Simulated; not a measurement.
## AlNi₃: single-point calculation

The run: single-point calculation of AlNi₃ (Pm-3m, 8 atoms in the cell). Method and program: DFT PBE, scalar-relativistic, plane waves, PAW, spin-polarised.

The structure derives from a Materials Project entry. Figures and captions count atoms from 1; the log counts them from 0 in places.

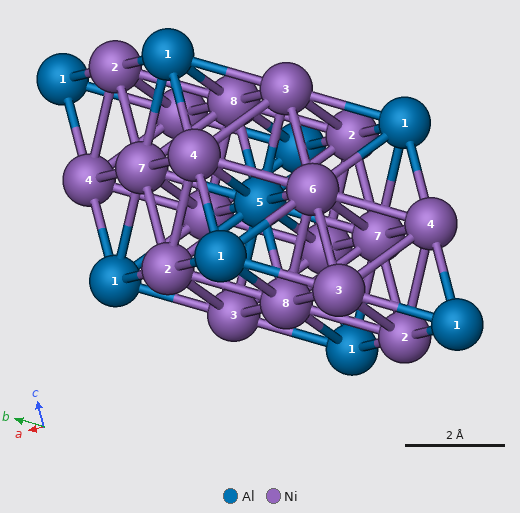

Figure 1. The structure as given in the input (ball-and-stick view of the cell of the calculation, seen at an oblique angle; atoms are numbered from 1 in the order of the input).

## Input
```yaml
crystal:
  lattice:
    - [0.0, 3.5665891577, 3.5665891577]
    - [3.5665891577, 0.0, 3.5665891577]
    - [3.5665891577, 3.5665891577, 0.0]
  atoms:
    - { symbol: Al, position: [0.0, 0.0, 0.0] }
    - { symbol: Ni, position: [0.5, 0.0, 0.0], spin: 0.8 }
    - { symbol: Ni, position: [0.0, 0.5, 0.0], spin: 0.8 }
    - { symbol: Ni, position: [0.0, 0.0, 0.5], spin: 0.8 }
    - { symbol: Al, position: [0.5, 0.5, 0.5] }
    - { symbol: Ni, position: [1.0, 0.5, 0.5], spin: 0.8 }
    - { symbol: Ni, position: [0.5, 1.0, 0.5], spin: 0.8 }
    - { symbol: Ni, position: [0.5, 0.5, 1.0], spin: 0.8 }
basis:
  ecutwfc: 420
  ecutrho_ratio: 4
kpoints:
  mp_grid: { grid: [8, 8, 8] }
hamiltonian:
  xc: pbe
scf:
  occupations: { method: gaussian, width: 0.05 }
  lower_state_search: "off"
output:
  forces: true
  stress: true
  eigenvalues: true
  populations: true
magnetization:
  spin_polarized: true
```

Hardware: 2 threads of Intel Xeon @ 2.50GHz (Skylake/Cascade Lake), 189 GiB of memory available, shared host.

Launch command:
```bash
dft run input.yaml --threads 2 --pin off --max-ram 5120MiB --backend cpu --events-out ev --progress --plain --runs-dir out
```

## The program's output
```
Engine: dft, x86_64-unknown-linux-gnu
Pseudopotentials: kind: paw
Pseudopotential: Al, paw, valence charge 3, recommended cutoff 420 eV (normal), Al.paw
Pseudopotential: Ni, paw, valence charge 18, recommended cutoff 420 eV (normal), Ni.paw
Functional definition: PBE
  parameter kappa = 0.804
  parameter beta = 0.06672455060314922
  exchange = pbe_x(kappa = kappa, mu = beta*pi^2/3)
  correlation = pbe_c(beta = beta)
Crystal: 8 atoms, lattice volume = 90.738 Å³
Basis set: ecut = 420 eV, 1807 PW (Γ), exchange–correlation on 72×72×72 points (8 copies of the dense FFT grid, shifted against one another)
Bands: 72, of which v1, the nominal top of the filled ones, is band 57 counted from 1 (56 counted from 0)
Symmetry: 96 space group operations
Space group: Pm-3m (ITA 221), of the structure as read, at distance tolerance 4.5e-5 Å
Magnetic group: BNS 221.92 (UNI 1594), of the structure as read, at distance tolerance 4.5e-5 Å
k-points: 29 of 512
Non-local potential: Al, projectors of the file, l = 0: 2, l = 1: 2, l = 2: 1
Non-local potential: Ni, projectors of the file, l = 0: 3, l = 1: 2, l = 2: 3, l = 3: 1
PAW form: soft (Blöchl's): semilocal exchange-correlation on the pseudo side does not see the compensation charge
PAW one-centre angular grid: Al, 110 points (default); XC on 64 Gauss nodes
PAW one-centre angular grid: Ni, 590 points (default); XC on 64 Gauss nodes
Initial density: superposition of atomic densities (chi_scale 0.1, normalization cell)
Starting moments: Σ|m| = 4.8 μB on 6 of 8 sites
Initial wavefunctions: pseudopotential atomic-orbital guess
Functional: x = pbe(κ = 0.804, μ = 0.2195149727645171), c = pbe(β = 0.06672455060314922)
SCF iter   1: F=—  HF=-36117.312370 eV  |F-HF|=—  |Δ(HF+E_count)|=         —  Δρ=8.41e-2 (↑2.29e-2 ↓8.41e-2)  dr2=4.45e0  dr2_m=1.98e0  M=1.719 μB ∫|m|=2.159 μB  β_m=0.30  ethr=3.10e-3  ⟨swp⟩=5.6  Hψ=14978  notcnv=0  defer=8
preconditioner: auto → Kerker (q_TF=auto, 2.834 Å⁻¹)  [metal: Δε(μ)=0.010 eV  Ē_g=8.429 eV  σ=0.050 eV  W_gap=0.11  n_scr=26 (ndim 8)  ℏωp=31.7 eV  f_vac=0.000  D(μ)=7.43/eV (n_scr^D=88)]
spin=Collinear: Kerker preconditioning applied to the charge; magnetization (m = ρ↑ − ρ↓) channel mixes plain (no charge-response kernel on spin).
SCF iter   2: F=—  HF=-36117.095230 eV  |F-HF|=—  |Δ(HF+E_count)|=   2.17e-1  Δρ=3.90e-2 (↑3.25e-2 ↓3.90e-2)  dr2=8.74e-1  dr2_m=9.15e-1  M=1.762 μB ∫|m|=2.238 μB  β_m=0.30  ethr=3.10e-3  ⟨swp⟩=2.5  Hψ=5988  notcnv=0  defer=497
SCF iter   3: F=—  HF=-36116.992588 eV  |F-HF|=—  |Δ(HF+E_count)|=   1.03e-1  Δρ=3.36e-2 (↑2.02e-2 ↓3.36e-2)  dr2=7.40e-1  dr2_m=5.25e-1  M=1.701 μB ∫|m|=2.152 μB  β_m=0.30  ethr=7.67e-4  ⟨swp⟩=2.0  Hψ=4034  notcnv=0  defer=497
SCF iter   4: F=—  HF=-36116.697755 eV  |F-HF|=—  |Δ(HF+E_count)|=   2.95e-1  Δρ=2.58e-2 (↑2.58e-2 ↓9.59e-3)  dr2=1.50e-1  dr2_m=2.37e-1  M=1.738 μB ∫|m|=2.197 μB  β_m=0.30  ethr=6.49e-4  ⟨swp⟩=2.8  Hψ=6076  notcnv=0  defer=497
SCF iter   5: F=—  HF=-36116.750371 eV  |F-HF|=—  |Δ(HF+E_count)|=   5.26e-2  Δρ=1.80e-2 (↑1.80e-2 ↓8.14e-3)  dr2=5.71e-2  dr2_m=1.34e-1  M=1.709 μB ∫|m|=2.162 μB  β_m=0.30  ethr=1.32e-4  ⟨swp⟩=2.0  Hψ=5173  notcnv=0  defer=499
SCF iter   6: F=—  HF=-36116.773051 eV  |F-HF|=—  |Δ(HF+E_count)|=   2.27e-2  Δρ=1.06e-2 (↑1.06e-2 ↓8.00e-3)  dr2=8.51e-3  dr2_m=7.12e-2  M=1.701 μB ∫|m|=2.143 μB  β_m=0.30  ethr=5.01e-5  ⟨swp⟩=2.3  Hψ=6102  notcnv=0  defer=499
SCF iter   7: F=—  HF=-36116.776764 eV  |F-HF|=—  |Δ(HF+E_count)|=   3.71e-3  Δρ=7.21e-3 (↑7.21e-3 ↓6.70e-3)  dr2=1.47e-3  dr2_m=3.99e-2  M=1.692 μB ∫|m|=2.122 μB  β_m=0.30  ethr=7.46e-6  ⟨swp⟩=1.4  Hψ=3845  notcnv=0  defer=499
SCF iter   8: F=—  HF=-36116.780664 eV  |F-HF|=—  |Δ(HF+E_count)|=   3.90e-3  Δρ=6.05e-3 (↑4.69e-3 ↓6.05e-3)  dr2=1.25e-3  dr2_m=2.39e-2  M=1.677 μB ∫|m|=2.097 μB  β_m=0.30  ethr=1.29e-6  ⟨swp⟩=2.4  Hψ=7236  notcnv=0  defer=499
Mixer restart at iter 8: flushing history
spin-set hold released at iteration 8 (site moments contracting): the magnetisation degrees of freedom join the quasi-Newton model from the next iteration; the mixer history was flushed
SCF iter   9: F=—  HF=-36116.782583 eV  |F-HF|=—  |Δ(HF+E_count)|=   1.92e-3  Δρ=4.48e-3 (↑3.68e-3 ↓4.48e-3)  dr2=4.67e-4  dr2_m=1.38e-2  M=1.668 μB ∫|m|=2.083 μB  β_m=0.65  ethr=1.10e-6  ⟨swp⟩=1.7  Hψ=4358  notcnv=0  defer=499
SCF iter  10: F=—  HF=-36116.785186 eV  |F-HF|=—  |Δ(HF+E_count)|=   2.60e-3  Δρ=1.09e-3 (↑1.79e-4 ↓1.09e-3)  dr2=8.68e-4  dr2_m=1.80e-4  M=1.627 μB ∫|m|=2.022 μB  β_m=0.52  ethr=4.10e-7  ⟨swp⟩=2.0  Hψ=6332  notcnv=0  defer=499
SCF iter  11: F=—  HF=-36116.785020 eV  |F-HF|=—  |Δ(HF+E_count)|=   1.66e-4  Δρ=3.68e-4 (↑3.68e-4 ↓1.26e-4)  dr2=8.86e-5  dr2_m=1.92e-5  M=1.631 μB ∫|m|=2.023 μB  β_m=0.76  ethr=4.10e-7  ⟨swp⟩=2.6  Hψ=6481  notcnv=0  defer=499
SCF iter  12: F=—  HF=-36116.785059 eV  |F-HF|=—  |Δ(HF+E_count)|=   3.88e-5  Δρ=2.48e-4 (↑2.48e-4 ↓1.51e-4)  dr2=7.92e-5  dr2_m=2.99e-6  M=1.631 μB ∫|m|=2.018 μB  β_m=0.88  ethr=7.77e-8  ⟨swp⟩=1.5  Hψ=4006  notcnv=0  defer=499
SCF iter  13: F=—  HF=-36116.785054 eV  |F-HF|=—  |Δ(HF+E_count)|=   4.53e-6  Δρ=2.69e-5 (↑2.69e-5 ↓2.14e-5)  dr2=5.65e-8  dr2_m=4.68e-7  M=1.629 μB ∫|m|=2.012 μB  β_m=0.86  ethr=6.95e-8  ⟨swp⟩=1.5  Hψ=4461  notcnv=0  defer=499
SCF iter  14: F=—  HF=-36116.785055 eV  |F-HF|=—  |Δ(HF+E_count)|=   5.24e-7  Δρ=3.75e-5 (↑9.22e-6 ↓3.75e-5)  dr2=1.14e-6  dr2_m=1.83e-7  M=1.629 μB ∫|m|=2.012 μB  β_m=0.86  ethr=4.96e-11  ⟨swp⟩=10.1  Hψ=20491  notcnv=0
SCF iter  15: F=-36116.785055 eV  HF=-36116.785055 eV  |F-HF|=1.40e-9  |Δ(HF+E_count)|=   5.89e-8  Δρ=1.29e-6 (↑1.29e-6 ↓8.32e-7)  dr2=9.41e-10  dr2_m=5.81e-10  M=1.629 μB ∫|m|=2.011 μB  ethr=4.96e-11  ⟨swp⟩=3.2  Hψ=15722  notcnv=0
SCF 1 converged in 15 iterations: F = -36116.785055 eV  dr2 = 9.41e-10
  greatest PAW one-centre occupation: 1.001 electrons in one spin orbital (limit 2), on the Ni atom at site 5 (counted from 0), in its partial waves of l = 1
```

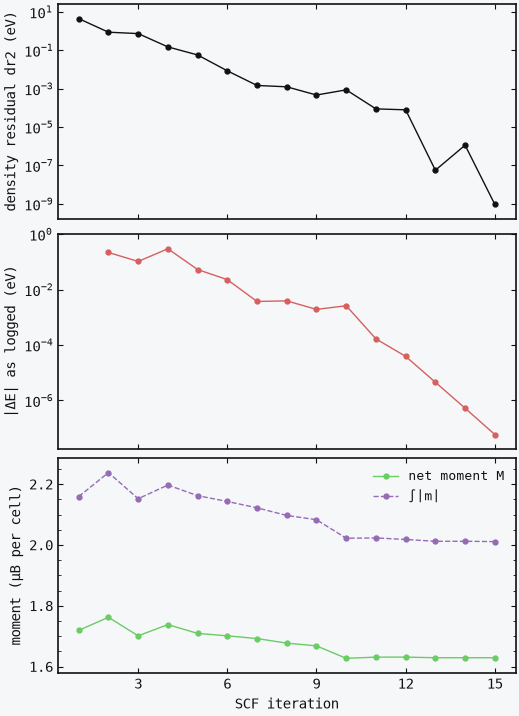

Figure 2. Convergence of the self-consistent field: density residual dr2, size of the energy change and magnetic moment against the SCF iteration. The residual comes down, with one marked jump up, by a factor of about 20, at step 14. The net moment goes from 1.7 to 1.6 μB per cell.

```
SCF converged after 15 iterations
Magnetization: 1.6287 μB (57.8144 up, 56.1856 down)
Absolute magnetization: 2.0124 μB (∫|ρ↑−ρ↓|, with the PAW one-centre terms)
Spin contamination: 0.0214 ħ² per cell (⟨S²⟩ above its minimum at these occupations)
Per-site moments (μB) at R_I (Å): [(-0.0164244431186259, 1.040308243885386), (0.29964172352574436, 1.040308243885386), (0.2996417235257445, 1.040308243885386), (0.2996417235257443, 1.040308243885386), (-0.01642444311862599, 1.040308243885386), (0.299641723525745, 1.040308243885386), (0.2996417235257445, 1.040308243885386), (0.2996417235257444, 1.040308243885386)]
Free energy (F): -36116.785055 eV
Harris-Foulkes:  -36116.785055 eV  (|F-HF|=1.40e-9)
Internal energy: -36116.778159 eV  (E = F + TS)
E sigma→0 (E₀):  -36116.781607 eV
Entropy (-TS):   -0.006896 eV (-0.862 meV/atom)
Fermi energy:    15.743469 eV
--- Per-component energies (eV) ---
  E_band       = -1877.597290
  E_kinetic    = 1752.206215
  E_local      = -24067.167091  (includes V_loc(G=0)·N_el)
  E_nonlocal   = 3835.328657
  E_hartree    = 10245.330256
  E_xc         = -592.647398
  E_vxc        = -719.801950  (∫ρ·V_xc dr)
  E_paw        = -10718.247801  (= ΣΔE_a)
  E_vpaw       = -3168.828208  (= ΣTr[D̂ρ^β])
  E_aug_tail   = 0.002819  (compensation charges beyond the density's cutoff)
  E_ewald      = -16571.583817
  E_smearing   = -0.006896  (= −TS)
  E_closure    = -0.000000  (closes the sum)
  Σ components = -36116.785055   (vs F -36116.785055, Δ=0.00e0)
--- Forces (eV/Å), atoms counted from 1 ---
  atom   1  Al    -0.00000000    -0.00000000     0.00000000
  atom   2  Ni     0.00000000     0.00000000    -0.00000000
  atom   3  Ni     0.00000000    -0.00000000    -0.00000000
  atom   4  Ni     0.00000000    -0.00000000    -0.00000000
  atom   5  Al    -0.00000000     0.00000000    -0.00000000
  atom   6  Ni     0.00000000    -0.00000000     0.00000000
  atom   7  Ni     0.00000000    -0.00000000     0.00000000
  atom   8  Ni     0.00000000    -0.00000000     0.00000000
  max |Σ_I F_I| component: 3.68e-28 eV/Å
--- Stress (GPa, compression-positive) ---
        0.044735       0.000000      -0.000000
       -0.000000       0.044735       0.000000
       -0.000000      -0.000000       0.044735
  P = ⅓ Tr σ = 0.0447 GPa (0.447 kbar)
--- Band table (eV; the first three rows and the last of 58) ---
  k-point 0 ↑: bands = ["-87.4185", "-87.3997", "-87.3997", "-87.3997", "-87.3904", "-87.3904", "-47.9015", "-47.8630", "-47.8630", "-47.8630", "-47.8515", "-47.8515", "-47.8515", "-47.7861", "-47.7861", "-47.7861", "-47.7417", "-47.7417", "-47.7417", "-47.7396", "-47.7396", "-47.7345", "-47.7345", "-47.7345", "5.7633", "10.1038", "11.4137", "11.7476", "11.7476", "11.7476", "12.0837", "12.0837", "12.4210", "12.4210", "12.4210", "13.6434", "13.6434", "13.6434", "13.6849", "13.6849", "13.6849", "14.3446", "14.3446", "14.3446", "14.4304", "14.4304", "14.4304", "14.6647", "14.6647", "15.1572", "15.1572", "15.4505", "15.4505", "15.4505", "15.4524", "15.4977", "15.6142", "15.6142", "15.6142", "16.5578", "16.5578", "16.5578", "19.0680", "19.6634", "19.6634", "19.6634", "22.2064", "22.2064", "22.9247", "27.8590", "27.8590", "27.8590"]
  k-point 1 ↑: bands = ["-87.4178", "-87.4004", "-87.3993", "-87.3993", "-87.3908", "-87.3908", "-47.8975", "-47.8635", "-47.8590", "-47.8590", "-47.8496", "-47.8492", "-47.8492", "-47.7875", "-47.7875", "-47.7844", "-47.7452", "-47.7452", "-47.7434", "-47.7403", "-47.7403", "-47.7400", "-47.7351", "-47.7351", "5.9058", "10.0916", "11.4612", "11.5160", "11.7853", "11.7853", "12.0862", "12.0862", "12.4154", "12.4637", "12.4637", "13.4141", "13.4327", "13.4327", "13.6896", "13.6896", "13.7029", "14.1810", "14.3304", "14.3304", "14.4189", "14.4906", "14.4906", "14.7380", "14.7380", "15.1145", "15.1145", "15.2902", "15.2902", "15.3921", "15.4296", "15.4541", "15.5831", "15.6087", "15.6087", "16.5363", "16.7717", "16.7717", "19.2868", "19.7610", "19.7610", "20.4758", "22.5270", "22.5270", "23.2931", "26.8952", "27.3804", "27.3804"]
  k-point 2 ↑: bands = ["-87.4157", "-87.4024", "-87.3983", "-87.3983", "-87.3918", "-87.3918", "-47.8876", "-47.8648", "-47.8479", "-47.8479", "-47.8429", "-47.8429", "-47.8428", "-47.7916", "-47.7916", "-47.7796", "-47.7569", "-47.7569", "-47.7556", "-47.7482", "-47.7405", "-47.7405", "-47.7367", "-47.7367", "6.3276", "9.8047", "11.1427", "11.5854", "11.8810", "11.8810", "12.0876", "12.0876", "12.3915", "12.5854", "12.5854", "13.1397", "13.1724", "13.1724", "13.6283", "13.6283", "13.8038", "13.8762", "13.8901", "14.2564", "14.2564", "14.5255", "14.5255", "14.7511", "14.7511", "14.7894", "14.7894", "15.0467", "15.0467", "15.1774", "15.4646", "15.5469", "15.7176", "16.0758", "16.0758", "16.4742", "17.0115", "17.0115", "19.8488", "20.1018", "20.1018", "22.3935", "23.4085", "23.4085", "24.2856", "25.2487", "25.5694", "25.5694"]
  k-point 28 ↓: bands = ["-87.0292", "-87.0292", "-87.0225", "-87.0225", "-87.0158", "-87.0158", "-47.4986", "-47.4986", "-47.4702", "-47.4702", "-47.4680", "-47.4680", "-47.4589", "-47.4589", "-47.4576", "-47.4576", "-47.4186", "-47.4186", "-47.3988", "-47.3988", "-47.3563", "-47.3563", "-47.3244", "-47.3244", "8.8456", "8.8456", "9.6841", "9.6841", "12.2023", "12.2023", "12.6194", "12.6194", "12.8353", "12.8353", "13.2708", "13.2708", "13.5156", "13.5156", "13.5522", "13.5522", "14.0404", "14.0404", "14.1096", "14.1096", "14.4157", "14.4157", "14.4917", "14.4917", "14.9078", "14.9078", "14.9249", "14.9249", "15.2076", "15.2076", "15.2975", "15.2975", "15.6411", "15.6411", "18.1406", "18.1406", "18.2680", "18.2680", "21.9109", "21.9109", "22.3412", "22.3412", "23.3256", "23.3256", "25.5558", "25.5558", "26.9637", "26.9637"]
--- Löwdin populations: 8 sites ---
  site symbol       q [e]    m [muB]
     0     Al      3.5638    -0.0418
     1     Ni     17.6211     0.2953
     2     Ni     17.6211     0.2953
     3     Ni     17.6211     0.2953
     4     Al      3.5638    -0.0418
     5     Ni     17.6211     0.2953
     6     Ni     17.6211     0.2953
     7     Ni     17.6211     0.2953
  spilling = 0.010050 (of n_electrons = 114.000000)
```

## File populations.tsv
```
# site	symbol	l	j	q_up	q_dn
# orbitals = lowdin
# n_electrons = 114.000000
# spilling = 0.010050
0	Al	0_3S	-	0.588509	0.583934
0	Al	1_3P	-	1.172518	1.218886
1	Ni	0_3S	-	0.994037	0.994139
1	Ni	0_4S	-	0.364303	0.370876
1	Ni	1_3P	-	2.997392	2.997482
1	Ni	2_3D	-	4.602445	4.300417
2	Ni	0_3S	-	0.994037	0.994139
2	Ni	0_4S	-	0.364303	0.370876
2	Ni	1_3P	-	2.997392	2.997482
2	Ni	2_3D	-	4.602445	4.300417
3	Ni	0_3S	-	0.994037	0.994139
3	Ni	0_4S	-	0.364303	0.370876
3	Ni	1_3P	-	2.997392	2.997482
3	Ni	2_3D	-	4.602445	4.300417
4	Al	0_3S	-	0.588509	0.583934
4	Al	1_3P	-	1.172518	1.218886
5	Ni	0_3S	-	0.994037	0.994139
5	Ni	0_4S	-	0.364303	0.370876
5	Ni	1_3P	-	2.997392	2.997482
5	Ni	2_3D	-	4.602445	4.300417
6	Ni	0_3S	-	0.994037	0.994139
6	Ni	0_4S	-	0.364303	0.370876
6	Ni	1_3P	-	2.997392	2.997482
6	Ni	2_3D	-	4.602445	4.300417
7	Ni	0_3S	-	0.994037	0.994139
7	Ni	0_4S	-	0.364303	0.370876
7	Ni	1_3P	-	2.997392	2.997482
7	Ni	2_3D	-	4.602445	4.300417
```

## Results in brief

| quantity | value |
| --- | --- |
| outcome | converged |
| space group (tolerance 0.01 Å) | Pm-3m (221) |
| electrons treated | 114 |
| free energy | −36116.7851 eV |
| Fermi energy | 15.743 eV |
| gap on the k-point mesh | none (metallic) |
| net moment of the cell | 1.63 μB |
| integrated absolute moment | 2.01 μB |
| pressure | 0.04 GPa |
| largest force (length of the vector) | under 0.001 eV/Å |
| wall time | 39 s (CPU time 72 s) |
| peak memory | 0.6 GiB |
